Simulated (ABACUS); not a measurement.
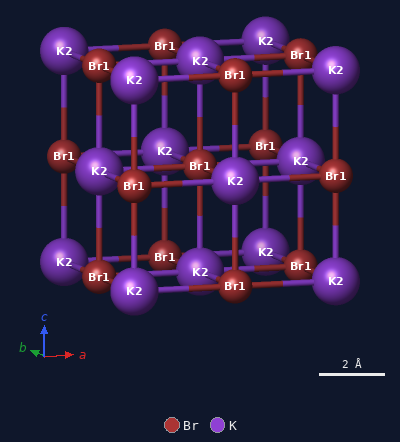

*The input geometry (ball-and-stick view of the cell 4 times as large as that of the calculation, set on its symmetry axes, seen slightly off an axis; atoms are numbered from 1 in the order of the input).*

Near neighbours in the crystal (not all of them lie inside the picture): Br has 6 K at 3.30 Å; K has 6 Br at 3.30 Å.

# Band-structure run, with input and output: KBr (part 1 of 2)

System: KBr (Fm-3m, 2 atoms in the cell).
Method: Kohn-Sham DFT of a periodic cell, PBE, PseudoDojo NC SR 0.4.1 PBE standard, no spin polarisation (ABACUS 3.10.1).

The structure derives from an entry of the Crystallography Open Database.

## Input file
```
INPUT_PARAMETERS
suffix              KBr
calculation         scf
basis_type          lcao
pseudo_dir          ./
orbital_dir         ./
symmetry            1
dft_functional      pbe
ecutwfc             100
pseudo_rcut         10
nspin               1
nbands              18
ks_solver           genelpa
smearing_method     fd
smearing_sigma      0.00367493
scf_thr             1e-07
scf_nmax            100
mixing_type         broyden
mixing_beta         0.7
cal_force           1
cal_stress          1
out_mul             1
out_chg             1
```

## File STRU
```
ATOMIC_SPECIES
Br 79.9040 Br.upf
K 39.0983 K.upf

NUMERICAL_ORBITAL
Br_confined-atom_7au_2s2p1d.orb
K_confined-atom_10au_3s2p1d.orb

LATTICE_CONSTANT
1.8897261246

LATTICE_VECTORS
0.0000000000 3.3000000000 3.3000000000
3.3000000000 0.0000000000 3.3000000000
3.3000000000 3.3000000000 0.0000000000

ATOMIC_POSITIONS
Direct

Br
0.0
1
0.5000000000 0.5000000000 0.5000000000 1 1 1

K
0.0
1
0.0000000000 0.0000000000 0.0000000000 1 1 1
```

## File KPT
```
K_POINTS
0
Gamma
6 6 6 0 0 0
```

Hardware: 4 threads of Intel Xeon (Sapphire Rapids), 16 GiB of memory available, shared host.

Run as:
```bash
OMP_NUM_THREADS=1 mpirun -np 4 abacus > log
```

## Output
```
ABACUS v3.10.1

               Atomic-orbital Based Ab-initio Computation at UStc

 ------------------------------------------------------------------------------------

 READING GENERAL INFORMATION
                           global_out_dir = OUT.KBr/
                           global_in_card = INPUT
                               pseudo_dir = ./
                              orbital_dir = ./
                                    DSIZE = 4
                                    GSIZE = 1

 READING UNITCELL INFORMATION
                                    ntype = 2
                  lattice constant (Bohr) = 1.88973
              lattice constant (Angstrom) = 1

 READING ATOM TYPE 1
                               atom label = Br
                      L=0, number of zeta = 2
                      L=1, number of zeta = 2
                      L=2, number of zeta = 1
             number of atom for this type = 1

 READING ATOM TYPE 2
                               atom label = K
                      L=0, number of zeta = 3
                      L=1, number of zeta = 2
                      L=2, number of zeta = 1
             number of atom for this type = 1

                        TOTAL ATOM NUMBER = 2
DIRECT COORDINATES
    atom                   x                   y                   z     mag                  vx                  vy                  vz
taud_Br1            0.5000000000        0.5000000000        0.5000000000  0.0000        0.0000000000        0.0000000000        0.0000000000
taud_K1            0.0000000000        0.0000000000        0.0000000000  0.0000        0.0000000000        0.0000000000        0.0000000000

                          Volume (Bohr^3) = 485.03
                             Volume (A^3) = 71.8739

 Lattice vectors: (Cartesian coordinate: in unit of a_0)
                   +0                +3.3                +3.3
                 +3.3                  +0                +3.3
                 +3.3                +3.3                  +0
 Reciprocal vectors: (Cartesian coordinate: in unit of 2 pi/a_0)
            -0.151515           +0.151515           +0.151515
            +0.151515           -0.151515           +0.151515
            +0.151515           +0.151515           -0.151515
 The esolver type has been set to : ksdft_lcao

                PAO radial cut off (Bohr) = 10

 Read in pseudopotential file is Br.upf
                     pseudopotential type = NC
          exchange-correlation functional = PBE
                 nonlocal core correction = 1
                        valence electrons = 7
                                     lmax = 2
                           number of zeta = 2
                     number of projectors = 6
                           L of projector = 0
                           L of projector = 0
                           L of projector = 1
                           L of projector = 1
                           L of projector = 2
                           L of projector = 2
                PAO radial cut off (Bohr) = 10

 Read in pseudopotential file is K.upf
                     pseudopotential type = NC
          exchange-correlation functional = PBE
                 nonlocal core correction = 1
                        valence electrons = 9
                                     lmax = 2
                           number of zeta = 3
                     number of projectors = 6
                           L of projector = 0
                           L of projector = 0
                           L of projector = 1
                           L of projector = 1
                           L of projector = 2
                           L of projector = 2
     initial pseudo atomic orbital number = 9

 SETUP THE ELECTRONS NUMBER
            electron number of element Br = 7
      total electron number of element Br = 7
             electron number of element K = 9
       total electron number of element K = 9
            AUTOSET number of electrons:  = 16
                           occupied bands = 8
                                   NLOCAL = 27
                                   NBANDS = 18
                                   NBANDS = 18
                                   NLOCAL = 27

%%%%%%%%%%%%%%%%%%%%%%%%%%%%%%%%%%%%%%%%%%%%%%%%%%%%%%%%%%%%%%%%%%%%%%%%%%%%%%%%%%%%%%%%%%%%%%%%%%%%%%%%%%
 Warning: the number of valence electrons in pseudopotential > 1 for K: [Ar] 4s1
 Pseudopotentials with additional electrons can yield (more) accurate outcomes, but may be less efficient.
 If you're confident that your chosen pseudopotential is appropriate, you can safely ignore this warning.
%%%%%%%%%%%%%%%%%%%%%%%%%%%%%%%%%%%%%%%%%%%%%%%%%%%%%%%%%%%%%%%%%%%%%%%%%%%%%%%%%%%%%%%%%%%%%%%%%%%%%%%%%%

 SETUP THE PLANE WAVE BASIS
 energy cutoff for charge/potential (unit:Ry) = 400
            fft grid for charge/potential = [ 60, 60, 60 ]
                        fft grid division = [ 3, 3, 3 ]
        big fft grid for charge/potential = [ 20, 20, 20 ]
                                     nbxx = 2000
                                     nrxx = 54000

 SETUP PLANE WAVES FOR CHARGE/POTENTIAL
                    number of plane waves = 65547
                         number of sticks = 2149

 PARALLEL PW FOR CHARGE/POTENTIAL
     PROC   COLUMNS(POT)             PW
        1            537          16387
        2            537          16387
        3            538          16387
        4            537          16386
 --------------- sum -------------------
        4           2149          65547
                            number of |g| = 525
                                  max |g| = 36.18
                                  min |g| = 0.0688705

----------- Double Check Mixing Parameters Begin ------------
mixing_type: broyden
mixing_beta: 0.7
mixing_gg0: 1
mixing_gg0_min: 0.1
mixing_ndim: 8
----------- Double Check Mixing Parameters End ------------

 LATTICE VECTORS: (CARTESIAN COORDINATE: IN UNIT OF A0)
                   +0                +3.3                +3.3
                 +3.3                  +0                +3.3
                 +3.3                +3.3                  +0
                       right hand lattice = 1
                                   NORM_A = 4.6669
                                   NORM_B = 4.6669
                                   NORM_C = 4.6669
                           ALPHA (DEGREE) = 60
                           BETA  (DEGREE) = 60
                           GAMMA (DEGREE) = 60

 The lattice vectors have been changed (STRU_SIMPLE.cif)

(for optimal symmetric configuration:)
                             BRAVAIS TYPE = 3
                     BRAVAIS LATTICE NAME = 03. Cubic F (face-centered)
                                    ibrav = 3
                                    IBRAV = 3
                                  BRAVAIS = FACE CENTERED CUBIC
                       LATTICE CONSTANT A = 6.6
Original cell was already a primitive cell.
                        ROTATION MATRICES = 48
              PURE POINT GROUP OPERATIONS = 48
                   SPACE GROUP OPERATIONS = 48
                              POINT GROUP = O_h
               POINT GROUP IN SPACE GROUP = O_h

 SETUP K-POINTS
                                    nspin = 1
                   Input type of k points = Monkhorst-Pack(Gamma)
                                   nkstot = 216
                       right hand lattice = 1
(for reciprocal lattice: )
                             BRAVAIS TYPE = 2
                     BRAVAIS LATTICE NAME = 02. Cubic I (body-centered)
                                    ibrav = 2
                       right hand lattice = 1
(for k-lattice: )
                             BRAVAIS TYPE = 2
                     BRAVAIS LATTICE NAME = 02. Cubic I (body-centered)
                                    ibrav = 2
                       right hand lattice = 1
                        ROTATION MATRICES = 48
                               nkstot_ibz = 16
K-POINTS REDUCTION ACCORDING TO SYMMETRY
     IBZ    DIRECT_X    DIRECT_Y    DIRECT_Z  WEIGHT  ibz2bz
       1  0.00000000  0.00000000  0.00000000  0.0046       0
       2  0.16666667  0.16666667  0.16666667  0.0370       1
       3  0.33333333  0.33333333  0.33333333  0.0370       2
       4  0.50000000  0.50000000  0.50000000  0.0185       3
       5  0.16666667  0.16666667  0.00000000  0.0278       7
       6  0.33333333  0.33333333  0.16666667  0.1111       8
       7  0.50000000  0.50000000  0.33333333  0.1111       9
       8  0.50000000  0.33333333  0.33333333  0.1111      10
       9  0.33333333  0.16666667  0.16666667  0.0556      11
      10  0.33333333  0.33333333  0.00000000  0.0278      14
      11  0.50000000  0.50000000  0.16666667  0.1111      15
      12 -0.33333333  0.33333333  0.33333333  0.0556      16
      13  0.50000000  0.50000000  0.00000000  0.0139      21
      14  0.50000000  0.33333333  0.16666667  0.1111      51
      15  0.50000000  0.33333333 -0.33333333  0.1111      52
      16  0.50000000  0.33333333 -0.16666667  0.0556      58

                               nkstot now = 16
[... K-POINTS DIRECT COORDINATES: 16 rows ...]

           k-point number in this process = 16
       minimum distributed K point number = 16
[... stars of the k points ...]

[... K-POINTS CARTESIAN COORDINATES: 16 rows ...]

[... K-POINTS DIRECT COORDINATES: 16 rows ...]

 SETUP PLANE WAVES FOR WAVE FUNCTIONS
     energy cutoff for wavefunc (unit:Ry) = 100
              fft grid for wave functions = [ 60, 60, 60 ]
                    number of plane waves = 9841
                         number of sticks = 595

 PARALLEL PW FOR WAVE FUNCTIONS
     PROC   COLUMNS(POT)             PW
        1            149           2462
        2            148           2458
        3            149           2460
        4            149           2461
 --------------- sum -------------------
        4            595           9841

 SET NONLOCAL PSEUDOPOTENTIAL PROJECTORS
 SET NONLOCAL PSEUDOPOTENTIAL PROJECTORS
 max number of nonlocal projetors among all species is 6

 -------------------------------------------
 SELF-CONSISTENT
 -------------------------------------------

 SETUP SEARCHING RADIUS FOR PROGRAM TO SEARCH ADJACENT ATOMS
                  longest orb rcut (Bohr) = 10
   longest nonlocal projector rcut (Bohr) = 1.94
                     search radius (Bohr) = 23.9
              searching radius is (Bohr)) = 23.9
         searching radius unit is (Bohr)) = 1.89
                         PeriodicBoundary = 1
                        Radius(unit:lat0) = 12.6
                                   glayer = [ 5, 5, 5 ]
                             glayer_minus = [ 4, 4, 4 ]

Find the coordinate range of the input atom(unit:lat0).
                                  min_tau = [ -26.4, -26.4, -26.4 ]
                                  max_tau = [ 29.7, 29.7, 29.7 ]
                                BoxNumber = [ 9, 9, 9 ]

 SETUP EXTENDED REAL SPACE GRID FOR GRID INTEGRATION
                          real space grid = [ 60, 60, 60 ]
                 big cell numbers in grid = [ 20, 20, 20 ]
             meshcell numbers in big cell = [ 3, 3, 3 ]
                        extended fft grid = [ 28, 28, 28 ]
                dimension of extened grid = [ 77, 77, 77 ]
                            UnitCellTotal = 125
              Atom number in sub-FFT-grid = 2
    Local orbitals number in sub-FFT-grid = 27
                                ParaV.nnr = 13034
                                 init_chg = atomic

 LCAO ALGORITHM --------------- ION=   1  ELEC=   1--------------------------------

 Density error is 0.0592165364819
----------------------------------------------------------
     Energy           Rydberg                 eV
----------------------------------------------------------
 E_KohnSham     -91.8191434457       -1249.2635363410
 E_Harris       -91.6106754855       -1246.4271842322
 E_Fermi        0.1761737692         2.3969670998
----------------------------------------------------------

 LCAO ALGORITHM --------------- ION=   1  ELEC=   2--------------------------------

 Density error is 0.0226843725981
----------------------------------------------------------
     Energy           Rydberg                 eV
```
